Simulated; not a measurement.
# TaN: a two-dimensional strain map

Aim: for TaN, strain the cell in the xy plane and along z independently.

Computed with an electronic-structure code (DFT PBE, scalar-relativistic, plane waves, PAW, unless a step's input says otherwise).

1 further run of the same task is left out (it didn't finish).

**1. The starting structure**

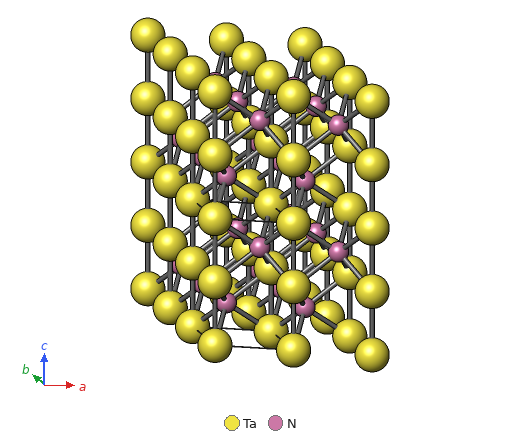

The starting structure, seen slightly off an axis (tantalum yellow, nitrogen pink). 2×3×2 cells are drawn. Atoms on the faces are drawn again on the opposite ones.

Structure file:

```cif
data_structure
_symmetry_space_group_name_H-M 'P6_3/mmc'
_symmetry_Int_Tables_number 194
_cell_length_a 3.0480
_cell_length_b 3.0480
_cell_length_c 4.9180
_cell_angle_alpha 90.000
_cell_angle_beta 90.000
_cell_angle_gamma 120.000
_cell_volume 39.57
loop_
_atom_site_label
_atom_site_type_symbol
_atom_site_symmetry_multiplicity
_atom_site_Wyckoff_symbol
_atom_site_fract_x
_atom_site_fract_y
_atom_site_fract_z
_atom_site_occupancy
Ta1 Ta 2 a 0.00000 0.00000 0.00000 1
N1 N 2 c 0.33333 0.66667 0.25000 1
```

The cell is taken as given, not relaxed at this level.

**2. The reference: the undisturbed cell on the scan's mesh**

The input, input.yaml:

```yaml
crystal:
  lattice:
    - [3.0480019786, 0.0, 0.0]
    - [-1.5240009893, 2.6396471442, 0.0]
    - [0.0, 0.0, 4.918]
  atoms:
    - { symbol: Ta, position: [0.0, 0.0, 0.0] }
    - { symbol: Ta, position: [0.0, 0.0, 0.5] }
    - { symbol: "N", position: [0.3333333333, 0.6666666667, 0.25] }
    - { symbol: "N", position: [0.6666666667, 0.3333333333, 0.75] }
basis:
  ecutwfc: 420
kpoints:
  mp_grid: { grid: [18, 18, 10] }
hamiltonian:
  xc: pbe
scf:
  occupations: { method: gaussian, width: 0.15 }
output:
  forces: true
  stress: true
  eigenvalues: true
```

The run is started by

```sh
dft run input.yaml --threads 1 --pin off --max-ram 1228MiB --backend cpu --events-out ev --progress --plain --runs-dir out
```

What it wrote (excerpt; [...] marks lines left out):

```text
Warning: RAYON_NUM_THREADS=1 ignored (pool sized by the plan → 1); use --threads N
[...]
Pseudopotentials: kind: paw
Pseudopotential: Ta, paw, valence charge 13, recommended cutoff 420 eV (normal), Ta.paw
Pseudopotential: N, paw, valence charge 5, recommended cutoff 420 eV (normal), N.paw
Functional definition: PBE
[...]
Crystal: 4 atoms, lattice volume = 39.569 Å³
Basis set: ecut = 420 eV, 785 PW (Γ), exchange–correlation on 48×48×72 points (8 copies of the dense FFT grid, shifted against one another)
Bands: 22, of which v1, the nominal top of the filled ones, is band 18 counted from 1 (17 counted from 0)
Symmetry: 24 space group operations
Space group: P63/mmc (ITA 194), of the structure as read, at distance tolerance 3.4e-5 Å
k-points: 222 of 3240
[...]
SCF iter   1: F=—  HF=-20633.521295 eV  |F-HF|=—  |Δ(HF+E_count)|=         —  Δρ=1.48e-2  dr2=4.08e-2  ethr=1.77e-3  ⟨swp⟩=5.1  Hψ=48577  notcnv=0  defer=6
[...]
SCF iter   6: F=-20633.511168 eV  HF=-20633.511168 eV  |F-HF|=1.35e-10  |Δ(HF+E_count)|=   7.74e-9  Δρ=2.85e-6  dr2=2.47e-9  ethr=2.11e-10  ⟨swp⟩=5.8  Hψ=22410  notcnv=0
[...]
SCF converged after 6 iterations
Free energy (F): -20633.511168 eV
[...]
E sigma→0 (E₀):  -20633.499201 eV
Entropy (-TS):   -0.023934 eV (-5.984 meV/atom)
Fermi energy:    22.953019 eV
[...]
--- Forces (eV/Å), atoms counted from 1 ---
  atom   1  Ta     0.00000000     0.00000000     0.00000000
  atom   2  Ta     0.00000000    -0.00000000     0.00000000
  atom   3  N      0.00000000    -0.00000000     0.00000000
  atom   4  N      0.00000000     0.00000000     0.00000000
[...]
--- Stress (GPa, compression-positive) ---
       30.945208      -0.000000       0.000000
       -0.000000      30.945208       0.000000
        0.000000       0.000000     116.721829
  P = ⅓ Tr σ = 59.5374 GPa (595.374 kbar)
--- Band table (eV; the first three rows and the last of 222) ---
  k-point 0: bands = ["-45.9032", "-45.5978", "-14.1983", "-12.3371", "-12.3371", "-11.9618", "-11.9618", "-11.1467", "3.9796", "7.3486", "12.8317", "15.0604", "15.0604", "17.6840", "19.3055", "19.3055", "19.3273", "21.1108", "21.1108", "22.3450", "22.3450", "25.7498", "27.2959", [...]
[...]
```

It took 15 s on 1 thread of an Arm CPU, shared host; peak memory 0.44 GiB.

The reference gives a free energy of -20633.5112 eV, pressure 59.54 GPa, largest force 0.000 eV/Å and gap on the mesh none (metal).

**3. Next: a two-dimensional strain map**

The cell is strained by p along both x and y and by q along z, with fractional coordinates fixed.

**4. At p = -0.080, q = -0.080**

Edit input.yaml of step 2 so:

```diff
@@ -2,5 +2,5 @@
   lattice:
-    - [3.0480019786, 0.0, 0.0]
-    - [-1.5240009893, 2.6396471442, 0.0]
-    - [0.0, 0.0, 4.918]
+    - [2.8041618203, 0.0, 0.0]
+    - [-1.4020809101, 2.4284753727, 0.0]
+    - [0.0, 0.0, 4.52456]
   atoms:
```

The run is started by

```sh
dft run input.yaml --threads 1 --pin off --max-ram 1228MiB --backend cpu --events-out ev --progress --plain --runs-dir out
```

What it wrote (excerpt; [...] marks lines left out):

```text
Warning: RAYON_NUM_THREADS=1 ignored (pool sized by the plan → 1); use --threads N
[...]
[... 4 set-up lines as earlier in the session ...]
[...]
Crystal: 4 atoms, lattice volume = 30.812 Å³
Basis set: ecut = 420 eV, 603 PW (Γ), exchange–correlation on 40×40×64 points (8 copies of the dense FFT grid, shifted against one another)
Bands: 22, of which v1, the nominal top of the filled ones, is band 18 counted from 1 (17 counted from 0)
[... 1 set-up line as earlier in the session ...]
Space group: P63/mmc (ITA 194), of the structure as read, at distance tolerance 3.1e-5 Å
k-points: 222 of 3240
[...]
SCF iter   1: F=—  HF=-20625.446187 eV  |F-HF|=—  |Δ(HF+E_count)|=         —  Δρ=1.33e-2  dr2=2.56e-2  ethr=1.77e-3  ⟨swp⟩=5.1  Hψ=23226  notcnv=0
[...]
SCF iter   6: F=-20625.439786 eV  HF=-20625.439786 eV  |F-HF|=1.57e-8  |Δ(HF+E_count)|=   9.16e-8  Δρ=1.12e-5  dr2=3.31e-8  ethr=2.78e-10  ⟨swp⟩=6.4  Hψ=23122  notcnv=0
[...]
SCF converged after 6 iterations
Free energy (F): -20625.439786 eV
[...]
E sigma→0 (E₀):  -20625.430971 eV
Entropy (-TS):   -0.017629 eV (-4.407 meV/atom)
Fermi energy:    29.677907 eV
[...]
--- Forces (eV/Å), atoms counted from 1 ---
  atom   1  Ta     0.00000000    -0.00000000    -0.00000000
  atom   2  Ta    -0.00000000     0.00000000     0.00000000
  atom   3  N     -0.00000000    -0.00000000     0.00000000
  atom   4  N      0.00000000     0.00000000    -0.00000000
[...]
--- Stress (GPa, compression-positive) ---
      216.638717       0.000000       0.000000
        0.000000     216.638717      -0.000000
        0.000000      -0.000000     392.176760
  P = ⅓ Tr σ = 275.1514 GPa (2751.514 kbar)
--- Band table (eV; the first three rows and the last of 222) ---
[... band rows left out ...]
[...]
```

Wall time 9.3 s (1 thread of an Arm CPU, shared host); peak memory 0.39 GiB.

**5. Point p = -0.080, q = 0.000**

Edit input.yaml of step 4 so:

```diff
@@ -4,3 +4,3 @@
     - [-1.4020809101, 2.4284753727, 0.0]
-    - [0.0, 0.0, 4.52456]
+    - [0.0, 0.0, 4.918]
   atoms:
```

The run is started by

```sh
dft run input.yaml --threads 1 --pin off --max-ram 1228MiB --backend cpu --events-out ev --progress --plain --runs-dir out
```

What it wrote (excerpt; [...] marks lines left out):

```text
Warning: RAYON_NUM_THREADS=1 ignored (pool sized by the plan → 1); use --threads N
[...]
[... 4 set-up lines as earlier in the session ...]
[...]
Crystal: 4 atoms, lattice volume = 33.491 Å³
Basis set: ecut = 420 eV, 665 PW (Γ), exchange–correlation on 40×40×72 points (8 copies of the dense FFT grid, shifted against one another)
Bands: 22, of which v1, the nominal top of the filled ones, is band 18 counted from 1 (17 counted from 0)
[... 1 set-up line as earlier in the session ...]
Space group: P63/mmc (ITA 194), of the structure as read, at distance tolerance 3.2e-5 Å
k-points: 222 of 3240
[...]
SCF iter   1: F=—  HF=-20630.740251 eV  |F-HF|=—  |Δ(HF+E_count)|=         —  Δρ=1.52e-2  dr2=2.87e-2  ethr=1.77e-3  ⟨swp⟩=5.0  Hψ=22682  notcnv=0
[...]
SCF iter   6: F=-20630.736056 eV  HF=-20630.736056 eV  |F-HF|=3.97e-9  |Δ(HF+E_count)|=   5.03e-8  Δρ=8.66e-6  dr2=2.08e-8  ethr=2.78e-10  ⟨swp⟩=6.1  Hψ=21880  notcnv=0
[...]
SCF converged after 6 iterations
Free energy (F): -20630.736056 eV
[...]
E sigma→0 (E₀):  -20630.727879 eV
Entropy (-TS):   -0.016355 eV (-4.089 meV/atom)
Fermi energy:    26.927481 eV
[...]
--- Forces (eV/Å), atoms counted from 1 ---
  atom   1  Ta     0.00000000    -0.00000000     0.00000000
  atom   2  Ta     0.00000000    -0.00000000     0.00000000
  atom   3  N      0.00000000     0.00000000     0.00000000
  atom   4  N      0.00000000    -0.00000000    -0.00000000
[...]
--- Stress (GPa, compression-positive) ---
      129.598913       0.000000       0.000000
        0.000000     129.598913      -0.000000
        0.000000      -0.000000     248.960030
  P = ⅓ Tr σ = 169.3860 GPa (1693.860 kbar)
--- Band table (eV; the first three rows and the last of 222) ---
[... band rows left out ...]
[...]
```

Wall time 9.9 s (1 thread of an Arm CPU, shared host); peak memory 0.39 GiB.

**6. At p = -0.080, q = 0.080**

Edit input.yaml of step 5 so:

```diff
@@ -4,3 +4,3 @@
     - [-1.4020809101, 2.4284753727, 0.0]
-    - [0.0, 0.0, 4.918]
+    - [0.0, 0.0, 5.31144]
   atoms:
```

The run is started by

```sh
dft run input.yaml --threads 1 --pin off --max-ram 1228MiB --backend cpu --events-out ev --progress --plain --runs-dir out
```

What it wrote (excerpt; [...] marks lines left out):

```text
Warning: RAYON_NUM_THREADS=1 ignored (pool sized by the plan → 1); use --threads N
[...]
[... 4 set-up lines as earlier in the session ...]
[...]
Crystal: 4 atoms, lattice volume = 36.170 Å³
Basis set: ecut = 420 eV, 713 PW (Γ), exchange–correlation on 40×40×72 points (8 copies of the dense FFT grid, shifted against one another)
Bands: 22, of which v1, the nominal top of the filled ones, is band 18 counted from 1 (17 counted from 0)
[... 1 set-up line as earlier in the session ...]
Space group: P63/mmc (ITA 194), of the structure as read, at distance tolerance 3.3e-5 Å
k-points: 222 of 3240
[...]
SCF iter   1: F=—  HF=-20633.968576 eV  |F-HF|=—  |Δ(HF+E_count)|=         —  Δρ=1.07e-2  dr2=1.53e-2  ethr=1.77e-3  ⟨swp⟩=4.9  Hψ=22012  notcnv=0
[...]
SCF iter   6: F=-20633.967984 eV  HF=-20633.967984 eV  |F-HF|=1.27e-10  |Δ(HF+E_count)|=   4.18e-8  Δρ=8.14e-6  dr2=2.40e-8  ethr=2.78e-10  ⟨swp⟩=5.2  Hψ=19361  notcnv=0
[...]
SCF converged after 6 iterations
Free energy (F): -20633.967984 eV
[...]
E sigma→0 (E₀):  -20633.959461 eV
Entropy (-TS):   -0.017044 eV (-4.261 meV/atom)
Fermi energy:    24.641181 eV
[...]
--- Forces (eV/Å), atoms counted from 1 ---
  atom   1  Ta    -0.00000000    -0.00000000     0.00000000
  atom   2  Ta    -0.00000000     0.00000000     0.00000000
  atom   3  N      0.00000000     0.00000000     0.00000000
  atom   4  N      0.00000000     0.00000000     0.00000000
[...]
--- Stress (GPa, compression-positive) ---
       75.278777       0.000000       0.000000
        0.000000      75.278777       0.000000
        0.000000       0.000000     141.297329
  P = ⅓ Tr σ = 97.2850 GPa (972.850 kbar)
--- Band table (eV; the first three rows and the last of 222) ---
[... band rows left out ...]
[...]
```

It took 9.7 s on 1 thread of an Arm CPU, shared host; peak memory 0.4 GiB.

**7. At p = 0.000, q = -0.080**

Edit input.yaml of step 6 so:

```diff
@@ -2,5 +2,5 @@
   lattice:
-    - [2.8041618203, 0.0, 0.0]
-    - [-1.4020809101, 2.4284753727, 0.0]
-    - [0.0, 0.0, 5.31144]
+    - [3.0480019786, 0.0, 0.0]
+    - [-1.5240009893, 2.6396471442, 0.0]
+    - [0.0, 0.0, 4.52456]
   atoms:
```

The run is started by

```sh
dft run input.yaml --threads 1 --pin off --max-ram 1228MiB --backend cpu --events-out ev --progress --plain --runs-dir out
```

What it wrote (excerpt; [...] marks lines left out):

```text
Warning: RAYON_NUM_THREADS=1 ignored (pool sized by the plan → 1); use --threads N
[...]
[... 4 set-up lines as earlier in the session ...]
[...]
Crystal: 4 atoms, lattice volume = 36.403 Å³
Basis set: ecut = 420 eV, 723 PW (Γ), exchange–correlation on 48×48×64 points (8 copies of the dense FFT grid, shifted against one another)
Bands: 22, of which v1, the nominal top of the filled ones, is band 18 counted from 1 (17 counted from 0)
[... 2 set-up lines as earlier in the session ...]
k-points: 222 of 3240
[...]
SCF iter   1: F=—  HF=-20630.237264 eV  |F-HF|=—  |Δ(HF+E_count)|=         —  Δρ=1.86e-2  dr2=7.69e-2  ethr=1.77e-3  ⟨swp⟩=5.2  Hψ=22386  notcnv=0
[...]
SCF iter   6: F=-20630.219682 eV  HF=-20630.219682 eV  |F-HF|=8.04e-10  |Δ(HF+E_count)|=   2.99e-8  Δρ=3.75e-6  dr2=1.19e-9  ethr=2.78e-10  ⟨swp⟩=6.1  Hψ=19873  notcnv=0
[...]
SCF converged after 6 iterations
Free energy (F): -20630.219682 eV
[...]
E sigma→0 (E₀):  -20630.208785 eV
Entropy (-TS):   -0.021793 eV (-5.448 meV/atom)
Fermi energy:    25.017698 eV
[...]
--- Forces (eV/Å), atoms counted from 1 ---
  atom   1  Ta    -0.00000000     0.00000000     0.00000000
  atom   2  Ta     0.00000000     0.00000000     0.00000000
  atom   3  N     -0.00000000    -0.00000000     0.00000000
  atom   4  N      0.00000000     0.00000000     0.00000000
[...]
--- Stress (GPa, compression-positive) ---
       74.804565       0.000000       0.000000
       -0.000000      74.804565       0.000000
        0.000000       0.000000     227.825554
  P = ⅓ Tr σ = 125.8116 GPa (1258.116 kbar)
--- Band table (eV; the first three rows and the last of 222) ---
[... band rows left out ...]
[...]
```

It took 11 s on 1 thread of an Arm CPU, shared host; peak memory 0.41 GiB.

**8. p = 0.000, q = 0.080**

Edit input.yaml of step 7 so:

```diff
@@ -4,3 +4,3 @@
     - [-1.5240009893, 2.6396471442, 0.0]
-    - [0.0, 0.0, 4.52456]
+    - [0.0, 0.0, 5.31144]
   atoms:
```

The run is started by

```sh
dft run input.yaml --threads 1 --pin off --max-ram 1228MiB --backend cpu --events-out ev --progress --plain --runs-dir out
```

What it wrote (excerpt; [...] marks lines left out):

```text
Warning: RAYON_NUM_THREADS=1 ignored (pool sized by the plan → 1); use --threads N
[...]
[... 4 set-up lines as earlier in the session ...]
[...]
Crystal: 4 atoms, lattice volume = 42.734 Å³
Basis set: ecut = 420 eV, 845 PW (Γ), exchange–correlation on 48×48×72 points (8 copies of the dense FFT grid, shifted against one another)
Bands: 22, of which v1, the nominal top of the filled ones, is band 18 counted from 1 (17 counted from 0)
[... 1 set-up line as earlier in the session ...]
Space group: P63/mmc (ITA 194), of the structure as read, at distance tolerance 3.5e-5 Å
k-points: 222 of 3240
[...]
SCF iter   1: F=—  HF=-20635.179537 eV  |F-HF|=—  |Δ(HF+E_count)|=         —  Δρ=1.01e-2  dr2=1.90e-2  ethr=1.77e-3  ⟨swp⟩=5.0  Hψ=21626  notcnv=0
[...]
SCF iter   6: F=-20635.177086 eV  HF=-20635.177086 eV  |F-HF|=1.55e-9  |Δ(HF+E_count)|=   1.28e-8  Δρ=5.66e-6  dr2=7.15e-9  ethr=2.78e-10  ⟨swp⟩=5.3  Hψ=19684  notcnv=0
[...]
SCF converged after 6 iterations
Free energy (F): -20635.177086 eV
[...]
E sigma→0 (E₀):  -20635.165552 eV
Entropy (-TS):   -0.023069 eV (-5.767 meV/atom)
Fermi energy:    20.887814 eV
[...]
--- Forces (eV/Å), atoms counted from 1 ---
  atom   1  Ta     0.00000000    -0.00000000     0.00000000
  atom   2  Ta     0.00000000     0.00000000     0.00000000
  atom   3  N      0.00000000    -0.00000000     0.00000000
  atom   4  N      0.00000000     0.00000000     0.00000000
[...]
--- Stress (GPa, compression-positive) ---
       -3.337444       0.000000       0.000000
        0.000000      -3.337444       0.000000
        0.000000       0.000000      55.816553
  P = ⅓ Tr σ = 16.3806 GPa (163.806 kbar)
--- Band table (eV; the first three rows and the last of 222) ---
[... band rows left out ...]
[...]
```

Run time: 12 s. Hardware: 1 thread of an Arm CPU, shared host; peak memory 0.42 GiB.

**9. At p = 0.080, q = -0.080**

Edit input.yaml of step 8 so:

```diff
@@ -2,5 +2,5 @@
   lattice:
-    - [3.0480019786, 0.0, 0.0]
-    - [-1.5240009893, 2.6396471442, 0.0]
-    - [0.0, 0.0, 5.31144]
+    - [3.2918421369, 0.0, 0.0]
+    - [-1.6459210684, 2.8508189158, 0.0]
+    - [0.0, 0.0, 4.52456]
   atoms:
```

The run is started by

```sh
dft run input.yaml --threads 1 --pin off --max-ram 1228MiB --backend cpu --events-out ev --progress --plain --runs-dir out
```

What it wrote (excerpt; [...] marks lines left out):

```text
Warning: RAYON_NUM_THREADS=1 ignored (pool sized by the plan → 1); use --threads N
[...]
[... 4 set-up lines as earlier in the session ...]
[...]
Crystal: 4 atoms, lattice volume = 42.460 Å³
Basis set: ecut = 420 eV, 867 PW (Γ), exchange–correlation on 48×48×64 points (8 copies of the dense FFT grid, shifted against one another)
Bands: 22, of which v1, the nominal top of the filled ones, is band 18 counted from 1 (17 counted from 0)
[... 2 set-up lines as earlier in the session ...]
k-points: 222 of 3240
[...]
SCF iter   1: F=—  HF=-20631.579950 eV  |F-HF|=—  |Δ(HF+E_count)|=         —  Δρ=1.38e-2  dr2=6.40e-2  ethr=1.77e-3  ⟨swp⟩=5.1  Hψ=22128  notcnv=0
[...]
SCF iter   6: F=-20631.567641 eV  HF=-20631.567641 eV  |F-HF|=8.67e-9  |Δ(HF+E_count)|=   2.19e-7  Δρ=1.06e-5  dr2=3.56e-8  ethr=2.78e-10  ⟨swp⟩=4.1  Hψ=22082  notcnv=0
[...]
SCF converged after 6 iterations
Free energy (F): -20631.567641 eV
[...]
E sigma→0 (E₀):  -20631.553521 eV
Entropy (-TS):   -0.028240 eV (-7.060 meV/atom)
Fermi energy:    20.853507 eV
[...]
--- Forces (eV/Å), atoms counted from 1 ---
  atom   1  Ta     0.00000000    -0.00000000     0.00000000
  atom   2  Ta     0.00000000     0.00000000     0.00000000
  atom   3  N      0.00000000    -0.00000000     0.00000000
  atom   4  N     -0.00000000     0.00000000     0.00000000
[...]
--- Stress (GPa, compression-positive) ---
        4.977051      -0.000000       0.000000
       -0.000000       4.977051       0.000000
        0.000000       0.000000     138.142386
  P = ⅓ Tr σ = 49.3655 GPa (493.655 kbar)
--- Band table (eV; the first three rows and the last of 222) ---
[... band rows left out ...]
[...]
```

It took 11 s on 1 thread of an Arm CPU, shared host; peak memory 0.42 GiB.

**10. Point p = 0.080, q = 0.000**

Edit input.yaml of step 9 so:

```diff
@@ -4,3 +4,3 @@
     - [-1.6459210684, 2.8508189158, 0.0]
-    - [0.0, 0.0, 4.52456]
+    - [0.0, 0.0, 4.918]
   atoms:
```

The run is started by

```sh
dft run input.yaml --threads 1 --pin off --max-ram 1228MiB --backend cpu --events-out ev --progress --plain --runs-dir out
```

What it wrote (excerpt; [...] marks lines left out):

```text
[...]
SCF converged after 6 iterations
Free energy (F): -20633.657098 eV
[...]
E sigma→0 (E₀):  -20633.642617 eV
Entropy (-TS):   -0.028961 eV (-7.240 meV/atom)
Fermi energy:    19.363150 eV
[...]
--- Forces (eV/Å), atoms counted from 1 ---
  atom   1  Ta     0.00000000     0.00000000    -0.00000000
  atom   2  Ta    -0.00000000    -0.00000000     0.00000000
  atom   3  N      0.00000000    -0.00000000     0.00000000
  atom   4  N     -0.00000000     0.00000000     0.00000000
[...]
--- Stress (GPa, compression-positive) ---
      -17.522076      -0.000000       0.000000
       -0.000000     -17.522076       0.000000
        0.000000       0.000000      52.393927
  P = ⅓ Tr σ = 5.7833 GPa (57.833 kbar)
--- Band table (eV; the first three rows and the last of 222) ---
  k-point 0: bands = ["-49.7393", "-49.4474", "-17.6808", "-16.2539", "-16.2539", "-15.8932", "-15.8932", "-14.8226", "1.6742", "4.3430", "10.6469", "12.2119", "12.2119", "14.6085", "16.1008", "16.1008", "16.4515", "17.2795", "17.2795", "19.1192", "19.1192", "20.9890", "23.2639", [...]
[...]
```

Run time: 16 s. Hardware: 1 thread of an Arm CPU, shared host; peak memory 0.46 GiB.

**11. Point p = 0.080, q = 0.080**

Edit input.yaml of step 10 so:

```diff
@@ -4,3 +4,3 @@
     - [-1.6459210684, 2.8508189158, 0.0]
-    - [0.0, 0.0, 4.918]
+    - [0.0, 0.0, 5.31144]
   atoms:
```

The run is started by

```sh
dft run input.yaml --threads 1 --pin off --max-ram 1228MiB --backend cpu --events-out ev --progress --plain --runs-dir out
```

What it wrote (excerpt; [...] marks lines left out):

```text
Warning: RAYON_NUM_THREADS=1 ignored (pool sized by the plan → 1); use --threads N
[...]
[... 4 set-up lines as earlier in the session ...]
[...]
Crystal: 4 atoms, lattice volume = 49.845 Å³
Basis set: ecut = 420 eV, 989 PW (Γ), exchange–correlation on 48×48×72 points (8 copies of the dense FFT grid, shifted against one another)
Bands: 22, of which v1, the nominal top of the filled ones, is band 18 counted from 1 (17 counted from 0)
[... 1 set-up line as earlier in the session ...]
Space group: P63/mmc (ITA 194), of the structure as read, at distance tolerance 3.7e-5 Å
k-points: 222 of 3240
[...]
SCF iter   1: F=—  HF=-20634.249079 eV  |F-HF|=—  |Δ(HF+E_count)|=         —  Δρ=7.56e-3  dr2=1.45e-2  ethr=1.77e-3  ⟨swp⟩=5.0  Hψ=47530  notcnv=0
[...]
SCF iter   6: F=-20634.246949 eV  HF=-20634.246949 eV  |F-HF|=2.58e-9  |Δ(HF+E_count)|=   6.17e-9  Δρ=2.73e-6  dr2=2.63e-9  ethr=2.37e-10  ⟨swp⟩=5.5  Hψ=22234  notcnv=0
[...]
SCF converged after 6 iterations
Free energy (F): -20634.246949 eV
[...]
E sigma→0 (E₀):  -20634.231280 eV
Entropy (-TS):   -0.031337 eV (-7.834 meV/atom)
Fermi energy:    17.792536 eV
[...]
--- Forces (eV/Å), atoms counted from 1 ---
  atom   1  Ta    -0.00000000    -0.00000000    -0.00000000
  atom   2  Ta    -0.00000000    -0.00000000     0.00000000
  atom   3  N      0.00000000     0.00000000     0.00000000
  atom   4  N     -0.00000000    -0.00000000    -0.00000000
[...]
--- Stress (GPa, compression-positive) ---
      -33.184979       0.000000      -0.000000
        0.000000     -33.184979       0.000000
       -0.000000       0.000000       4.318624
  P = ⅓ Tr σ = -20.6838 GPa (-206.838 kbar)
--- Band table (eV; the first three rows and the last of 222) ---
[... band rows left out ...]
[...]
```

It took 18 s on 1 thread of an Arm CPU, shared host; peak memory 0.47 GiB.

[end of part 1 of 2]
